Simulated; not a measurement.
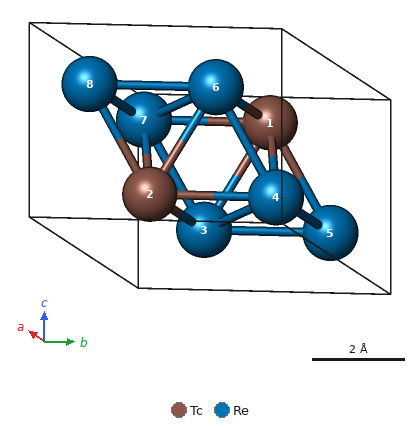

The structure (ball-and-stick view of the cell of the calculation, seen at an oblique angle; atoms are numbered from 1 in the order of the input). Near neighbours in the crystal (not all of them lie inside the picture): Tc has 12 Re at 2.74 to 2.76 Å; Re has 8 Re at 2.74 to 2.76 Å and 4 Tc at 2.74 to 2.76 Å.

# Re$_{3}$Tc: single-point calculation

Re$_{3}$Tc (P6₃/mmc, 8 atoms in the cell), computed with DFT PBEsol, scalar-relativistic, plane waves, PAW, no spin polarisation.

The structure derives from a Materials Project entry. Figures and captions count atoms from 1; the log counts them from 0 in places.

### Output
```
Engine: dft, aarch64-unknown-linux-gnu
Pseudopotentials: kind: paw
Pseudopotential: Tc, paw, valence charge 15, recommended cutoff 500 eV (normal), Tc.paw
Pseudopotential: Re, paw, valence charge 15, recommended cutoff 420 eV (normal), Re.paw
Functional definition: PBEsol
  exchange = pbesol_x
  correlation = pbesol_c
Crystal: 8 atoms, lattice volume = 117.402 Å³
Basis set: ecut = 600 eV, 3845 PW (Γ), exchange–correlation on 90×90×72 points (8 copies of the dense FFT grid, shifted against one another)
Bands: 72, of which v1, the nominal top of the filled ones, is band 60 counted from 1 (59 counted from 0)
Symmetry: 24 space group operations
Space group: P63/mmc (ITA 194), of the structure as read, at distance tolerance 4.9e-5 Å
k-points: 60 of 648
Non-local potential: Tc, projectors of the file, l = 0: 3, l = 1: 3, l = 2: 2, l = 3: 2
Non-local potential: Re, projectors of the file, l = 0: 3, l = 1: 2, l = 2: 2, l = 3: 1
PAW form: soft (Blöchl's): semilocal exchange-correlation on the pseudo side does not see the compensation charge
PAW frozen core: Tc, regenerated for the run's functional, and the local potential with it (the file was generated under x = pbe(κ = 0.804, μ = 0.2195149727645171), c = pbe(β = 0.06672455060314922))
PAW frozen core: Re, regenerated for the run's functional, and the local potential with it (the file was generated under x = pbe(κ = 0.804, μ = 0.2195149727645171), c = pbe(β = 0.06672455060314922))
PAW one-centre angular grid: Tc, 590 points (default); XC on 64 Gauss nodes
PAW one-centre angular grid: Re, 590 points (default); XC on 64 Gauss nodes
Initial density: superposition of atomic densities (chi_scale 0.1, normalization cell)
Initial wavefunctions: pseudopotential atomic-orbital guess
Functional: x = pbesol(κ = 0.804, μ = 0.12345679012345678), c = pbesol(β = 0.046)
SCF iter   1: F=—  HF=-75101.096618 eV  |F-HF|=—  |Δ(HF+E_count)|=         —  Δρ=7.18e-2  dr2=8.89e0  ethr=3.10e-3  ⟨swp⟩=5.0  Hψ=13216  notcnv=0  defer=5
preconditioner: auto → Kerker (q_TF=auto, 2.738 Å⁻¹)  [metal: Δε(μ)=0.015 eV  Ē_g=5.403 eV  σ=0.050 eV  W_gap=0.16  n_scr=44 (ndim 8)  ℏωp=25.6 eV  f_vac=0.000  D(μ)=7.79/eV (n_scr^D=70)]
SCF iter   2: F=—  HF=-75099.466912 eV  |F-HF|=—  |Δ(HF+E_count)|=    1.63e0  Δρ=3.90e-2  dr2=2.49e0  ethr=3.10e-3  ⟨swp⟩=2.8  Hψ=7041  notcnv=0  defer=321
SCF iter   3: F=—  HF=-75098.826411 eV  |F-HF|=—  |Δ(HF+E_count)|=   6.41e-1  Δρ=4.41e-3  dr2=1.61e-2  ethr=2.07e-3  ⟨swp⟩=2.0  Hψ=5987  notcnv=0  defer=321
SCF iter   4: F=—  HF=-75098.826118 eV  |F-HF|=—  |Δ(HF+E_count)|=   2.93e-4  Δρ=1.25e-3  dr2=3.46e-3  ethr=1.34e-5  ⟨swp⟩=2.1  Hψ=7356  notcnv=0  defer=317
SCF iter   5: F=—  HF=-75098.825672 eV  |F-HF|=—  |Δ(HF+E_count)|=   4.46e-4  Δρ=2.09e-4  dr2=7.81e-5  ethr=2.88e-6  ⟨swp⟩=2.0  Hψ=4927  notcnv=0  defer=317
SCF iter   6: F=—  HF=-75098.825541 eV  |F-HF|=—  |Δ(HF+E_count)|=   1.31e-4  Δρ=4.15e-5  dr2=2.46e-6  ethr=6.51e-8  ⟨swp⟩=2.0  Hψ=5815  notcnv=0  defer=317
SCF iter   7: F=-75098.825540 eV  HF=-75098.825540 eV  |F-HF|=5.87e-8  |Δ(HF+E_count)|=   5.62e-7  Δρ=6.72e-6  dr2=8.44e-8  ethr=8.33e-11  ⟨swp⟩=8.9  Hψ=20189  notcnv=0
SCF 1 converged in 7 iterations: F = -75098.825540 eV  dr2 = 8.44e-8
  greatest PAW one-centre occupation: 0.999 electrons in one spin orbital (limit 2), on the Re atom at site 7 (counted from 0), in its partial waves of l = 0
SCF converged after 7 iterations
Free energy (F): -75098.825540 eV
Harris-Foulkes:  -75098.825540 eV  (|F-HF|=5.87e-8)
Internal energy: -75098.814906 eV  (E = F + TS)
E sigma→0 (E₀):  -75098.820223 eV
Entropy (-TS):   -0.010634 eV (-1.329 meV/atom)
Fermi energy:    23.270347 eV
--- Per-component energies (eV) ---
  E_band       = -556.888710
  E_kinetic    = 4490.799312
  E_local      = -6956.512262  (includes V_loc(G=0)·N_el)
  E_nonlocal   = 882.940293
  E_hartree    = 2277.417151
  E_xc         = -2882.727384
  E_vxc        = -2411.715702  (∫ρ·V_xc dr)
  E_paw        = -57624.715164  (= ΣΔE_a)
  E_vpaw       = -1117.232361  (= ΣTr[D̂ρ^β])
  E_aug_tail   = -0.000089  (compensation charges beyond the density's cutoff)
  E_ewald      = -15287.870021
  E_core_change = 1.853258  (= ΣΔE_core)
  E_smearing   = -0.010634  (= −TS)
  E_closure    = 0.000000  (closes the sum)
  Σ components = -75098.825540   (vs F -75098.825540, Δ=0.00e0)
--- Forces (eV/Å), atoms counted from 1 ---
  atom   1  Tc    -0.00000000    -0.00000000     0.00000000
  atom   2  Tc     0.00000000    -0.00000000     0.00000000
  atom   3  Re     0.00000000    -0.07283550     0.00000000
  atom   4  Re     0.06307739     0.03641775     0.00000000
  atom   5  Re    -0.06307739     0.03641775     0.00000000
  atom   6  Re    -0.00000000     0.07283550     0.00000000
  atom   7  Re    -0.06307739    -0.03641775     0.00000000
  atom   8  Re     0.06307739    -0.03641775     0.00000000
  max |Σ_I F_I| component: 1.39e-17 eV/Å
--- Stress (GPa, compression-positive) ---
       -6.051461       0.000000       0.000000
        0.000000      -6.051461       0.000000
        0.000000       0.000000      -6.990928
  P = ⅓ Tr σ = -6.3646 GPa (-63.646 kbar)
--- Band table (eV; the first three rows and the last of 60) ---
  k-point 0: bands = ["-56.4334", "-56.3551", "-56.3551", "-56.3498", "-56.3142", "-56.3142", "-43.1793", "-43.1786", "-18.8359", "-18.7850", "-18.6332", "-18.5411", "-18.5411", "-18.4507", "-18.4507", "-18.4302", "-18.4302", "-18.1827", "-18.0205", "-18.0205", "-17.9263", "-17.9038", "-17.9038", "-17.9011", "-17.9011", "-17.8878", "-15.2607", "-15.2586", "-15.2322", "-15.2322", "-15.2219", "-15.2219", "13.9983", "16.9211", "17.5060", "17.5096", "17.5096", "17.6335", "17.6335", "18.0917", "18.1813", "18.2590", "18.2590", "21.4063", "21.4063", "21.4178", "21.7165", "21.7424", "21.7424", "21.7859", "21.7859", "21.8067", "21.9301", "21.9301", "22.0655", "22.5345", "22.5345", "22.6290", "22.7572", "22.7572", "23.4256", "23.4256", "24.1210", "26.4509", "26.4509", "26.8641", "26.8641", "27.2219", "27.2219", "27.3219", "27.3219", "27.3417"]
  k-point 1: bands = ["-56.4303", "-56.3535", "-56.3535", "-56.3530", "-56.3157", "-56.3157", "-43.1793", "-43.1787", "-18.8373", "-18.7722", "-18.6217", "-18.6034", "-18.6034", "-18.4797", "-18.4797", "-18.3477", "-18.3477", "-18.1717", "-18.0165", "-18.0165", "-17.9471", "-17.9044", "-17.9044", "-17.8993", "-17.8951", "-17.8951", "-15.2651", "-15.2593", "-15.2306", "-15.2306", "-15.2217", "-15.2217", "14.1785", "16.9074", "17.2721", "17.2721", "17.5749", "17.5749", "17.5776", "17.5974", "18.7909", "18.7909", "18.8621", "20.5614", "20.5614", "20.6750", "21.5507", "21.5507", "21.5716", "21.6167", "21.6579", "21.6579", "22.4234", "22.4234", "22.5764", "22.6925", "22.6925", "23.2471", "23.2471", "23.2761", "23.6026", "23.6693", "23.6693", "26.4616", "26.4616", "26.6947", "26.6947", "27.0157", "27.0157", "27.1346", "27.3074", "27.3074"]
  k-point 2: bands = ["-56.4212", "-56.3621", "-56.3491", "-56.3491", "-56.3202", "-56.3202", "-43.1794", "-43.1789", "-18.8382", "-18.7662", "-18.6683", "-18.6683", "-18.5571", "-18.5483", "-18.5483", "-18.2257", "-18.2257", "-18.1404", "-18.0124", "-18.0102", "-18.0102", "-17.9319", "-17.9058", "-17.9058", "-17.8868", "-17.8868", "-15.2739", "-15.2623", "-15.2267", "-15.2267", "-15.2210", "-15.2210", "14.6892", "16.8146", "16.9695", "16.9695", "17.3775", "17.7041", "17.7041", "17.7430", "19.4417", "19.4417", "19.4782", "19.5343", "19.5343", "19.6612", "21.3532", "21.5335", "21.5335", "21.9768", "21.9768", "22.0265", "22.1580", "22.1580", "22.4873", "22.6334", "22.7138", "22.7138", "24.2386", "24.2386", "24.5203", "24.5416", "24.5416", "25.8253", "25.8253", "26.1333", "26.4119", "26.4119", "27.0017", "27.0017", "27.2493", "27.2493"]
  k-point 59: bands = ["-56.3636", "-56.3636", "-56.3628", "-56.3628", "-56.3346", "-56.3346", "-43.1797", "-43.1797", "-18.5858", "-18.5858", "-18.5841", "-18.5841", "-18.5382", "-18.5382", "-18.3122", "-18.3122", "-18.2470", "-18.2470", "-18.0897", "-18.0897", "-18.0868", "-18.0868", "-17.9558", "-17.9558", "-17.9472", "-17.9472", "-15.2735", "-15.2735", "-15.2590", "-15.2590", "-15.2574", "-15.2574", "17.7854", "17.7854", "17.8623", "17.8623", "18.4017", "18.4017", "19.0035", "19.0035", "19.7091", "19.7091", "19.9392", "19.9392", "20.0335", "20.0335", "20.1528", "20.1528", "20.9238", "20.9238", "20.9618", "20.9618", "20.9871", "20.9871", "21.2677", "21.2677", "23.1447", "23.1447", "23.1703", "23.1703", "23.2143", "23.2143", "23.3506", "23.3506", "25.9750", "25.9750", "26.1506", "26.1506", "26.1999", "26.1999", "26.3757", "26.3757"]
--- Bader charges: 8 sites ---
  site symbol  charge [e]  shift [e]
     0     Tc      0.0748     0.0000
     1     Tc      0.0748     0.0000
     2     Re     -0.0249     0.0000
     3     Re     -0.0249     0.0000
     4     Re     -0.0249     0.0000
     5     Re     -0.0249     0.0000
     6     Re     -0.0249     0.0000
     7     Re     -0.0249     0.0000
  estimated error of the sums over rays = 3.4e-4 e
```

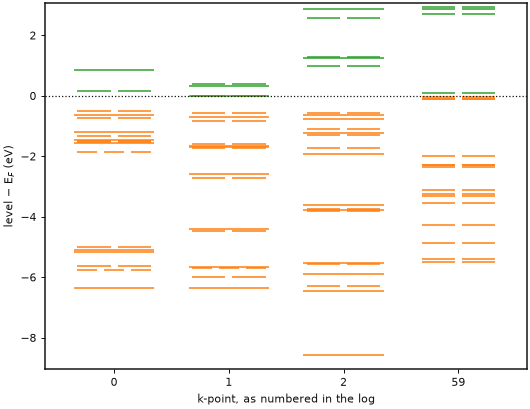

Kohn–Sham levels near the Fermi level (dotted) at the few k-points that the log prints; levels within 0.02 eV of each other stand side by side. The system is metallic on the full mesh.

This output came from the following input.

### Input file
```yaml
crystal:
  lattice:
    - [5.5139747879, 0.0, 0.0]
    - [-2.756987394, 4.7752422422, 0.0]
    - [0.0, 0.0, 4.45877085]
  atoms:
    - { symbol: Tc, position: [0.33333333, 0.66666667, 0.75] }
    - { symbol: Tc, position: [0.66666667, 0.33333333, 0.25] }
    - { symbol: Re, position: [0.16651956, 0.33303912, 0.25] }
    - { symbol: Re, position: [0.66696088, 0.83348044, 0.25] }
    - { symbol: Re, position: [0.16651956, 0.83348044, 0.25] }
    - { symbol: Re, position: [0.83348044, 0.66696088, 0.75] }
    - { symbol: Re, position: [0.33303912, 0.16651956, 0.75] }
    - { symbol: Re, position: [0.83348044, 0.16651956, 0.75] }
basis:
  ecutwfc: 600
  fft_grid_basis: typed
kpoints:
  mp_grid: { grid: [9, 9, 8] }
hamiltonian:
  xc: pbesol
  pseudopotentials: { kind: paw }
scf:
  occupations: { method: gaussian, width: 0.05 }
output:
  forces: true
  stress: true
  eigenvalues: true
  bader: true
  write_density: true
  volumetric_format: npy
```

Launch command:
```bash
dft run input.yaml --threads 2 --pin off --max-ram 4096MiB --backend cpu --events-out ev --progress --plain --runs-dir out
```

### Key numbers

- outcome: converged
- space group (tolerance 0.01 Å): P6₃/mmc (194)
- electrons treated: 120
- free energy: −75098.8255 eV
- Fermi energy: 23.270 eV
- gap on the k-point mesh: none (metallic)
- pressure: −6.36 GPa
- largest force (length of the vector): 0.073 eV/Å
- hardware: 2 threads of Arm Neoverse N1, 98 GiB of memory available, shared host
- wall time: 86 s (CPU time 2.9 min)
- peak memory: 0.85 GiB

Spin–orbit coupling is left out, which matters for Re. The cell is under a tension of 6.4 GPa at this level, so it is not at its equilibrium volume.
